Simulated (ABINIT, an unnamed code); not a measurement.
# RbH (Fm-3m): Bethe-Salpeter spectra with ABINIT, part 2 of 3

Aim: the absorption spectrum of RbH (Fm-3m) with electron-hole interaction, and what each part of the kernel does.

ABINIT 10.8.3.22 (patched build) and the unnamed code; LDA and many-body steps on it, plane waves. Known limits of the many-body steps: not at the basis limit; no spin-orbit coupling; bindings not settled in the k mesh.

So far. Step 4 (Self-energy, 4×4×4 mesh, 42 bands, screening to 98 eV): The gap on the mesh goes from 2.54 eV to 4.97 eV, a correction of +2.43 eV. Step 5 (Excitons): The lowest state lies at 4.020 eV, 0.948 eV under the direct gap.

The database entry behind the starting cell differs from later determinations by our own check (0.1 to 0.3 % short, probably kX units), so it need not match the best structure at ambient conditions.

## Step 6: Triplet (no exchange term)

Level of this step: Bethe-Salpeter equation on LDA with a scissors shift, plane waves, norm-conserving pseudopotentials (ABINIT).

Input file run.abi:

```
acell 3*1.0 Angstrom
rprim 
  0.000000000000 3.018500000000 3.018500000000
  3.018500000000 0.000000000000 3.018500000000
  3.018500000000 3.018500000000 0.000000000000
ntypat 2
znucl 37 1
natom 2
typat 1 2
xred 
  0.000000000000 0.000000000000 0.000000000000
  0.500000000000 0.500000000000 0.500000000000
pp_dirpath "pseudos"
pseudos "Rb.upf, H.upf"
ecut 31
ngkpt 4 4 4
nshiftk 1
shiftk 0 0 0
kptopt 1
chksymbreak 0
istwfk *1
occopt 1
irdwfk 1
optdriver 99
bs_calctype 1
mbpt_sciss 2.432 eV
bs_loband 4
nband 7
bs_exchange_term 0
bs_coulomb_term 11
bs_coupling 0
bs_algorithm 1
bs_freq_mesh 0 9 0.05 eV
zcut 0.15 eV
ecuteps 3.6
ecutwfn 15.5
inclvkb 2
irdscr 1
indata_prefix "in"
outdata_prefix "out"
tmpdata_prefix "tmp"
```

Started as:

```bash
$ abinit run.abi > log
```

Numbers of over 12 decimals in the logs are rounded to 6 here.

Output:

```text
.Version 10.8.3.22 of ABINIT. v10.8.2 released Aug 2026.

 Symmetries : space group Fm -3 m (#225); Bravais cF (face-center cubic)
[... echo of the input left out ...]
== DATASET  1 ==================================================================
-   mpi_nproc: 1, omp_nthreads: -1 (-1 if OMP is not activated)

--- !DatasetInfo
iteration_state: {dtset: 1, }
dimensions: {natom: 2, nkpt: 8, mband: 7, nsppol: 1, nspinor: 1, nspden: 1, mpw: 1106, }
cutoff_energies: {ecut:  15.5, pawecutdg:  -1.0, }
electrons: {nelect:   1.00000000E+01, charge:   0.00000000E+00, occopt:   1.00000000E+00, tsmear:   1.00000000E-02, }

 Exciton: Calculation of dielectric properties by solving the Bethe-Salpeter equation
 in frequency domain and reciprocal space on a transitions basis set.
 Based on a program developed by L. Reining, V. Olevano, F. Sottile,
 S. Albrecht, and G. Onida. Incorporated in ABINIT by M. Giantomassi.

.Using double precision arithmetic ; gwpc =  8

[... cell and pseudopotentials left out ...]
--------------------------------------------------------------------------------

 ==== K-mesh for the wavefunctions ====
 Number of points in the irreducible wedge :     8
[... list of points left out ...]
 Together with 48 symmetry operations and time-reversal symmetry
 yields    64 points in the full Brillouin Zone.

 ==== Q-mesh for the screening function ====
 Number of points in the irreducible wedge :     8
[... list of points left out ...]
 Together with 48 symmetry operations and time-reversal symmetry
 yields    64 points in the full Brillouin Zone.

 vcoul_init : cutoff-mode = AUXILIARY_FUNCTION
 q-points for optical limit:   1
     1)      0.000010    0.000020    0.000030
 setmesh: FFT mesh size selected  =    24x   24x   24
[...]
Number of electrons calculated from density =    9.9995; Expected =   10.0000
 average of density, n =  0.026939
 r_s =    2.0694
 omega_plasma =   15.8323 [eV]

. Writing resonant excitonic Hamiltonian on file out_BSR; file size=   0.00 [Gb].
 Direct diagonalization of the resonant excitonic Hamiltonian, Matrix size= 256
. Using LAPACK sequential version.
 Excitonic eigenvalues in eV up to n=   32
   3.97764   3.97962   4.04558   4.06857   5.17113   5.19414   5.20978   5.41299
   5.50300   5.51695   5.53822   5.54620   5.55391   5.57005   5.60871   5.61574
   5.62062   5.62439   5.63427   5.64174   5.64829   5.65824   5.66021   5.66439
   5.67504   5.67740   5.67918   5.68215   5.68292   5.68982   5.69298   5.70960

 First excitonic eigenvalue=    3.98 [eV]
 Last  excitonic eigenvalue=   18.20 [eV]

 GW  direct gap       4.97  0.00 [eV]
 EXC direct gap       3.98  0.00 [eV]
 EXC binding energy   0.99  0.00 [eV]

 Excitonic eigenvalues up to the GW energy gap [eV]
  1 (  3.98  0.00)
  2 (  3.98  0.00)
  3 (  4.05  0.00)
  4 (  4.07  0.00)

 Macroscopic dielectric function:
 omega [eV] <KS_RPA_nlf>  <GW_RPA_nlf>  <BSE>
   0.0000   2.4284   0.0000   1.8904   0.0000   2.1444   0.0000
   0.0500   2.4287   0.0017   1.8905   0.0003   2.1446   0.0007
   0.1000   2.4295   0.0033   1.8906   0.0006   2.1449   0.0014
[...]
0.4000   2.4462   0.0138   1.8938   0.0026   2.1521   0.0058
   0.4500   2.4511   0.0157   1.8947   0.0029   2.1542   0.0066

 Writing KS-RPA macroscopic dielectric function without local fields to file: out_RPA_NLF_MDF
 Writing GW-RPA macroscopic dielectric function without local fields to file: out_GW_NLF_MDF
 Writing EXC Macroscopic dielectric function to file: out_EXC_MDF

== END DATASET(S) ==============================================================
================================================================================

 -outvars: echo values of variables after computation  --------
           etotal      0.0000000000E+00
            nband           7
             nkpt           8
          spgroup         225
 [... the other variables as echoed above ...]

 Calculation completed.
```

The lowest triplet lies at 3.978 eV; without spin-orbit coupling triplets are dark, so no spectrum is read.

## Step 7: Beyond Tamm-Dancoff

run.abi: that of step 6 with these lines changed.

```diff
@@ -28,5 +28,5 @@
 nband 7
-bs_exchange_term 0
+bs_exchange_term 1
 bs_coulomb_term 11
-bs_coupling 0
+bs_coupling 1
 bs_algorithm 1
```

Started as:

```bash
$ abinit run.abi > log
```

Output:

```text
.Version 10.8.3.22 of ABINIT. v10.8.2 released Aug 2026.

 Symmetries : space group Fm -3 m (#225); Bravais cF (face-center cubic)
[... echo of the input left out ...]
== DATASET  1 ==================================================================
-   mpi_nproc: 1, omp_nthreads: -1 (-1 if OMP is not activated)

--- !DatasetInfo
iteration_state: {dtset: 1, }
dimensions: {natom: 2, nkpt: 8, mband: 7, nsppol: 1, nspinor: 1, nspden: 1, mpw: 1106, }
cutoff_energies: {ecut:  15.5, pawecutdg:  -1.0, }
electrons: {nelect:   1.00000000E+01, charge:   0.00000000E+00, occopt:   1.00000000E+00, tsmear:   1.00000000E-02, }

 Exciton: Calculation of dielectric properties by solving the Bethe-Salpeter equation
 in frequency domain and reciprocal space on a transitions basis set.
 Based on a program developed by L. Reining, V. Olevano, F. Sottile,
 S. Albrecht, and G. Onida. Incorporated in ABINIT by M. Giantomassi.

.Using double precision arithmetic ; gwpc =  8

[... cell and pseudopotentials left out ...]
--------------------------------------------------------------------------------

 ==== K-mesh for the wavefunctions ====
 Number of points in the irreducible wedge :     8
[... list of points left out ...]
 Together with 48 symmetry operations and time-reversal symmetry
 yields    64 points in the full Brillouin Zone.

 ==== Q-mesh for the screening function ====
 Number of points in the irreducible wedge :     8
[... list of points left out ...]
 Together with 48 symmetry operations and time-reversal symmetry
 yields    64 points in the full Brillouin Zone.

 vcoul_init : cutoff-mode = AUXILIARY_FUNCTION
 q-points for optical limit:   1
     1)      0.000010    0.000020    0.000030
 setmesh: FFT mesh size selected  =    24x   24x   24
[...]
q = (  0.000000  1.048285  0.000000) [r.l.u.]
 q = (  0.000000  0.000000  1.048285) [r.l.u.]
 q = ( -0.000000  0.907842  0.907842) [r.l.u.]
 q = (  0.907842  0.000000  0.907842) [r.l.u.]
 q = (  0.907842  0.907842  0.000000) [r.l.u.]
 Number of electrons calculated from density =    9.9995; Expected =   10.0000
 average of density, n =  0.026939
 r_s =    2.0694
 omega_plasma =   15.8323 [eV]

. Writing resonant excitonic Hamiltonian on file out_BSR; file size=   0.00 [Gb].
. Writing coupling excitonic Hamiltonian on file out_BSC; file size=   0.00 [Gb].
. Direct diagonalization of the full excitonic Hamiltonian, Matrix size= 512
. Using LAPACK sequential version to solve FHv = ev with H positive definite.
 First excitonic eigenvalue:    4.02 [eV].
 Last  excitonic eigenvalue:   18.21 [eV].

 GW  direct gap       4.97  0.00 [eV]
 EXC direct gap       4.02  0.00 [eV]
 EXC binding energy   0.94  0.00 [eV]

 Excitonic eigenvalues up to the GW energy gap [eV]
257 (  4.02  0.00)
258 (  4.02  0.00)
259 (  4.05  0.00)
260 (  4.09  0.00)

 Macroscopic dielectric function:
 omega [eV] <KS_RPA_nlf>  <GW_RPA_nlf>  <BSE>
   0.0000   2.4284   0.0000   1.8904   0.0000   2.0715   0.0000
   0.0500   2.4287   0.0017   1.8905   0.0003   2.0716   0.0006
   0.1000   2.4295   0.0033   1.8906   0.0006   2.0719   0.0012
[...]
0.4000   2.4462   0.0138   1.8938   0.0026   2.0781   0.0050
   0.4500   2.4511   0.0157   1.8947   0.0029   2.0798   0.0056

 Writing KS-RPA macroscopic dielectric function without local fields to file: out_RPA_NLF_MDF
 Writing GW-RPA macroscopic dielectric function without local fields to file: out_GW_NLF_MDF
 Writing EXC Macroscopic dielectric function to file: out_EXC_MDF

== END DATASET(S) ==============================================================
================================================================================

 -outvars: echo values of variables after computation  --------
           etotal      0.0000000000E+00
            nband           7
             nkpt           8
          spgroup         225
 [... the other variables as echoed above ...]

 Calculation completed.
```

Numbers from this step:

```yaml
direct_gap_of_the_transition_levels: 4.968 eV
transitions_in_the_window: 256
lowest_state: 4.02 eV
binding_of_the_lowest_state_below_the_direct_gap: 0.9480 eV
coulomb_term_of_one_mesh_cell: 0.9269 eV
```

The binding is 1.0 times the screened Coulomb term of one mesh cell (0.93 eV), so it is not shown settled.

The lowest state lies at 4.020 eV, 0.948 eV under the direct gap.

The ε₂ has structure finer than the step of the table below, so its rows give means over 0.5 eV, whole bins alone (the curve runs from 0 to 9 eV). Peaks (eV: height): BSE 4.05: 4.50, 5.35: 4.93, 6.95: 2.37; no electron-hole interaction 4.95: 3.49, 6.55: 8.62, 7.80: 2.87; Kohn-Sham, no shift 2.55: 3.50, 4.10: 8.71, 5.40: 2.87.

Mean over the three Cartesian directions of q; broadening 0.15 eV; transition window only. Limits: finite bands, cutoff and mesh; no spin-orbit coupling; exciton not shown settled in the k mesh. The ε₂ by photon energy; means over each step:

```
photon energy (eV)      BSE  no electron-hole interaction  Kohn-Sham, no shift
               0.5  0.00623                       0.00325               0.0179
               1.0   0.0134                       0.00679               0.0434
               1.5   0.0229                        0.0110               0.0985
               2.0   0.0375                        0.0165                0.350
               2.5   0.0645                        0.0243                 2.20
               3.0    0.131                        0.0368                0.599
               3.5    0.458                        0.0606                0.709
               4.0     2.88                         0.122                 5.13
               4.5    0.810                         0.469                 1.66
               5.0     1.51                          2.21                 1.20
               5.5     4.46                         0.519                 2.14
               6.0     1.37                         0.884                 1.44
               6.5     1.00                          5.40                0.245
               7.0     1.71                          1.27               0.1000
               7.5     1.03                          1.39                0.115
               8.0    0.213                          2.15               0.0834
               8.5   0.0832                          1.20               0.0326
```

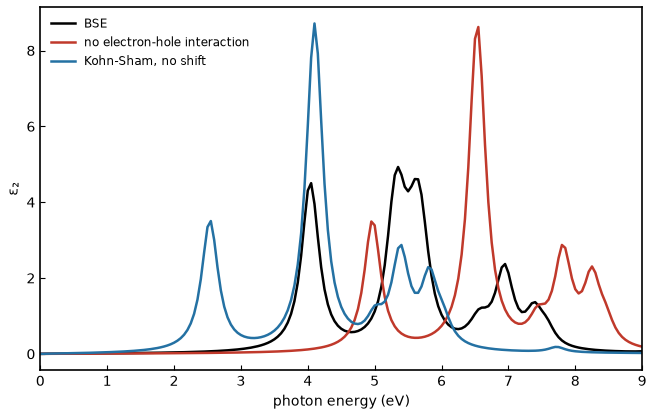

ε₂ against photon energy.

## Step 8: RPA with local fields (no direct term)

run.abi: that of step 7 with these lines changed.

```diff
@@ -27,8 +27,8 @@
 bs_loband 4
-nband 7
+nband 9
 bs_exchange_term 1
-bs_coulomb_term 11
-bs_coupling 1
-bs_algorithm 1
-bs_freq_mesh 0 9 0.05 eV
+bs_coulomb_term 0
+bs_coupling 0
+bs_algorithm 2
+bs_freq_mesh 0 11 0.1 eV
 zcut 0.15 eV
@@ -38,2 +38,4 @@
 irdscr 1
+bs_haydock_niter 300
+bs_haydock_tol -0.02 0
 indata_prefix "in"
```

Started as:

```bash
$ abinit run.abi > log
```

Output:

```text
.Version 10.8.3.22 of ABINIT. v10.8.2 released Aug 2026.

 Symmetries : space group Fm -3 m (#225); Bravais cF (face-center cubic)
[... echo of the input left out ...]
== DATASET  1 ==================================================================
-   mpi_nproc: 1, omp_nthreads: -1 (-1 if OMP is not activated)

--- !DatasetInfo
iteration_state: {dtset: 1, }
dimensions: {natom: 2, nkpt: 8, mband: 9, nsppol: 1, nspinor: 1, nspden: 1, mpw: 1106, }
cutoff_energies: {ecut:  15.5, pawecutdg:  -1.0, }
[...]
0.1000   2.8209   0.0035   2.1893   0.0007   2.1208   0.0006
   0.2000   2.8244   0.0071   2.1900   0.0015   2.1214   0.0012
[...]
0.8000   2.8998   0.0326   2.2047   0.0060   2.1341   0.0051
   0.9000   2.9230   0.0382   2.2090   0.0068   2.1377   0.0058

== END DATASET(S) ==============================================================
================================================================================

 -outvars: echo values of variables after computation  --------
           etotal      0.0000000000E+00
            nband           9
             nkpt           8
          spgroup         225
 [... the other variables as echoed above ...]

 Calculation completed.
```

This step gave:

```yaml
direct_gap_of_the_transition_levels: 4.968 eV
transitions_in_the_window: 512
```

The ε₂ has structure finer than the step of the table below, so its rows give means over 1 eV, whole bins alone (the curve runs from 0 to 10.9 eV). Peaks (eV: height): BSE 5.0: 3.01, 6.6: 6.52, 8.8: 2.40, 9.9: 2.90, 10.8: 3.46; no electron-hole interaction 5.0: 3.40, 6.5: 8.33, 7.8: 2.97, 9.5: 2.52; Kohn-Sham, no shift 2.5: 3.35, 4.1: 8.74, 5.4: 2.97, 7.1: 2.40.

Mean over the three Cartesian directions of q; broadening 0.15 eV; transition window only. Limits: finite bands, cutoff and mesh; no spin-orbit coupling. ε₂ against photon energy; means over each step:

```
photon energy (eV)      BSE  no electron-hole interaction  Kohn-Sham, no shift
                 1  0.00665                       0.00776               0.0489
                 2   0.0159                        0.0187                0.677
                 3   0.0348                        0.0414                 1.06
                 4    0.124                         0.150                 3.41
                 5     1.23                          1.43                 1.52
                 6    0.906                          1.73                 2.06
                 7     2.37                          2.49                 1.62
                 8     1.77                          2.20                 1.08
                 9     1.53                          1.52                0.228
                10     1.89                          1.44                0.163
```

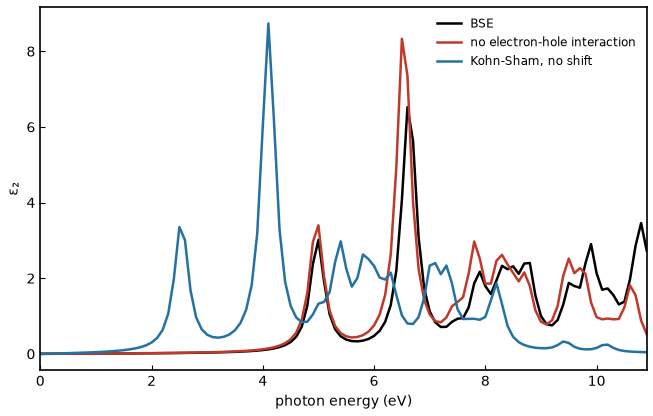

ε₂, plotted against photon energy.

## Step 9: Dielectric constant by perturbation theory

This step: unnamed code; DFT, LDA, linear response to an electric field, plane waves, PAW.

The response to a uniform field gives ε∞, a yardstick for the screening that GW builds on its mesh.

Input file input.yaml:

```yaml
crystal:
  lattice:
    - [0.0, 3.0185, 3.0185]
    - [3.0185, 0.0, 3.0185]
    - [3.0185, 3.0185, 0.0]
  atoms:
    - { symbol: Rb, position: [0.0, 0.0, 0.0] }
    - { symbol: H, position: [0.5, 0.5, 0.5] }
kpoints:
  mp_grid: { grid: [6, 6, 6] }
hamiltonian:
  xc: lda
scf:
  occupations: { method: fixed }
dielectric: {}
```

Started as:

```bash
$ dft run input.yaml --threads 1 --pin off --max-ram 1382MiB --backend cpu --events-out ev --progress --plain --runs-dir out
```

Output:

```text
Engine: dft, aarch64-unknown-linux-gnu
Pseudopotentials: kind: paw
Pseudopotential: Rb, paw, valence charge 9, recommended cutoff 420 eV (normal), Rb.paw
Pseudopotential: H, paw, valence charge 1, recommended cutoff 420 eV (normal), H.paw
Functional definition: SPW92
  exchange = slater_x
  correlation = pw_c
Crystal: 2 atoms, lattice volume = 55.005 Å³
[...]
site 0:
         1.04042   -0.00000   -0.00000
        -0.00000    1.04042   -0.00000
        -0.00000   -0.00000    1.04042
    site 1:
        -1.04042    0.00000    0.00000
         0.00000   -1.04042    0.00000
         0.00000    0.00000   -1.04042
  Z* charge neutrality: 1.132e-3 e pre-enforcement
  solved inside a basis spanned on kpoints, on 6×6×6 k-points, its susceptibility summed on 10×10×10: ε∞ is read to err by 6.8e-3, Z* by 1.0e-2 e (field_mesh: kpoints solves on kpoints); Z* is corrected for what the basis lacks
[key lines of the parts left out:]
SCF converged after 7 iterations
Free energy (F): -3186.751672 eV
Fermi energy:    1.940438 eV
```

Run time: 9.5 s. Hardware: 1 thread; peak memory 0.32 GiB.

The field response gives a mean ε∞ of 3.00, which the model screening below takes as its input.

## Step 10: Model screening

This step: ABINIT 10.8.3.22 (patched build); Bethe-Salpeter equation on LDA with a scissors shift, plane waves, norm-conserving pseudopotentials.

run.abi: that of step 8 with these lines changed.

```diff
@@ -29,3 +29,3 @@
 bs_exchange_term 1
-bs_coulomb_term 0
+bs_coulomb_term 21
 bs_coupling 0
@@ -37,3 +37,4 @@
 inclvkb 2
-irdscr 1
+mdf_epsinf 3
+irdden 1
 bs_haydock_niter 300
```

Started as:

```bash
$ abinit run.abi > log
```

Output:

```text
.Version 10.8.3.22 of ABINIT. v10.8.2 released Aug 2026.

 Symmetries : space group Fm -3 m (#225); Bravais cF (face-center cubic)
[... echo of the input left out ...]
== DATASET  1 ==================================================================
-   mpi_nproc: 1, omp_nthreads: -1 (-1 if OMP is not activated)

--- !DatasetInfo
iteration_state: {dtset: 1, }
dimensions: {natom: 2, nkpt: 8, mband: 9, nsppol: 1, nspinor: 1, nspden: 1, mpw: 1106, }
cutoff_energies: {ecut:  15.5, pawecutdg:  -1.0, }
[...]
0.1000   2.8209   0.0035   2.1893   0.0007   2.4149   0.0013
   0.2000   2.8244   0.0071   2.1900   0.0015   2.4163   0.0027
[...]
0.8000   2.8998   0.0326   2.2047   0.0060   2.4433   0.0112
   0.9000   2.9230   0.0382   2.2090   0.0068   2.4513   0.0128

== END DATASET(S) ==============================================================
================================================================================

 -outvars: echo values of variables after computation  --------
           etotal      0.0000000000E+00
            nband           9
             nkpt           8
          spgroup         225
 [... the other variables as echoed above ...]

 Calculation completed.
```

Numbers from this step:

| Item | Value |
| --- | --- |
| direct gap of the transition levels | 4.968 eV |
| transitions in the window | 512 |
| Coulomb term of one mesh cell | 0.8974 eV |

## Step 11: Empty states on the mesh, 6×6×6 mesh, 19 bands

This step: DFT, LDA, plane waves, norm-conserving pseudopotentials.

Input file run.abi:

```
acell 3*1.0 Angstrom
rprim 
  0.000000000000 3.018500000000 3.018500000000
  3.018500000000 0.000000000000 3.018500000000
  3.018500000000 3.018500000000 0.000000000000
ntypat 2
znucl 37 1
natom 2
typat 1 2
xred 
  0.000000000000 0.000000000000 0.000000000000
  0.500000000000 0.500000000000 0.500000000000
pp_dirpath "pseudos"
pseudos "Rb.upf, H.upf"
ecut 31
ngkpt 6 6 6
nshiftk 1
shiftk 0.11 0.21 0.31
kptopt 3
chksymbreak 0
iscf -2
irdden 1
istwfk *1
nband 19
nbdbuf 4
tolwfr 1e-09
nstep 60
prtvol 0
indata_prefix "in"
outdata_prefix "out"
tmpdata_prefix "tmp"
```

Started as:

```bash
$ abinit run.abi > log
```

Output:

```text
.Version 10.8.3.22 of ABINIT. v10.8.2 released Aug 2026.

 Symmetries : space group Fm -3 m (#225); Bravais cF (face-center cubic)
[... echo of the input left out ...]
== DATASET  1 ==================================================================
-   mpi_nproc: 1, omp_nthreads: -1 (-1 if OMP is not activated)

--- !DatasetInfo
iteration_state: {dtset: 1, }
dimensions: {natom: 2, nkpt: 216, mband: 19, nsppol: 1, nspinor: 1, nspden: 1, mpw: 3080, }
cutoff_energies: {ecut:  31.0, pawecutdg:  -1.0, }
[...]
-0.98066   -0.38885   -0.38858   -0.38853   -0.09267    0.21750    0.21937    0.22272
   0.22307    0.28637    0.29042    0.36967    0.39566    0.39756    0.40281    0.67638
   0.68073    0.68904    0.73617
 prteigrs : prtvol=0 or 1, do not print more k-points.

== END DATASET(S) ==============================================================
================================================================================

 -outvars: echo values of variables after computation  --------
            nband          19
             nkpt         216
          spgroup         225
 [... the other variables as echoed above ...]

 Calculation completed.
```

This step gave:

* gap: 2.593 eV
* k of the valence top: -0.4817, 0.035, 0.0517
* k of the conduction bottom: -0.4817, 0.035, 0.0517
* least direct gap: 2.593 eV
* k points computed: 216
* lowest point of the top converged band, above the valence top: 11.53 eV

On this mesh the gap is 2.593 eV.

(Continued in part 3 of 3.)

[Paths, hosts, dates, memory and timing lines, banners, echoed tables and standing remarks are left out of the program output.]

[Logs are printed without paths, hosts, clocks, repeated set-up lines and the standing remarks that a program may print on its own settings, such as how far it seeks lower states.]

[Runs of the session that timed out or met a known fault of the program may be left out.]

[Hosts, paths, dates, database ids (printed as entryN), source tags and the programs' standing remarks are cut or masked in the printed files.]

[G0W0 gaps are taken among the corrected bands and points alone; a level outside them can change the order at an edge.]

[Where the unnamed code stands beside ABINIT at settings called matched, ABINIT's density can come from a denser mesh and the files from another edition; pairs whose starting gaps differed by over 0.03 eV were left out, so agreement reads better than it is.]
